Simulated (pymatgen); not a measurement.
# Reading strain from powder lines: NaFeO₂

NaFeO₂, trigonal, space group R3̄m (No. 166), a = 3.019 Å and c = 15.934 Å. Kinematic patterns for Cu Kα radiation (1.5418 Å), computed for this cell and for copies with all axes scaled by +0.5 % and +1.0 %.

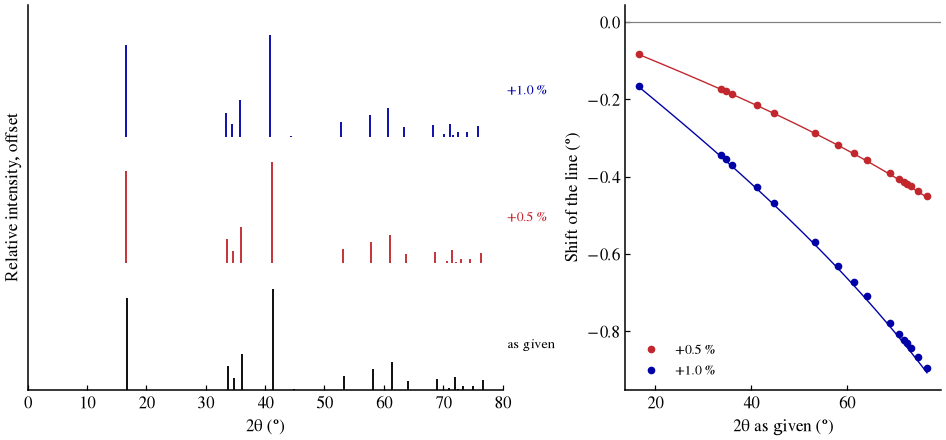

When every axis grows by 1.0 %, (003) at 16.69° moves by −0.17° and (024) at 76.74° by −0.90°. Differentiating Bragg's law gives Δ(2θ) = −2 tan θ · Δd/d (the curves on the right), so the same strain shifts lines at high angles most. That's why lattice constants are best taken from them.

Wall times of the underlying runs (pymatgen, X-ray powder pattern, NaFeO2): 3 runs, 1.9 s each, on 1 thread of Arm Neoverse N1, shared host.
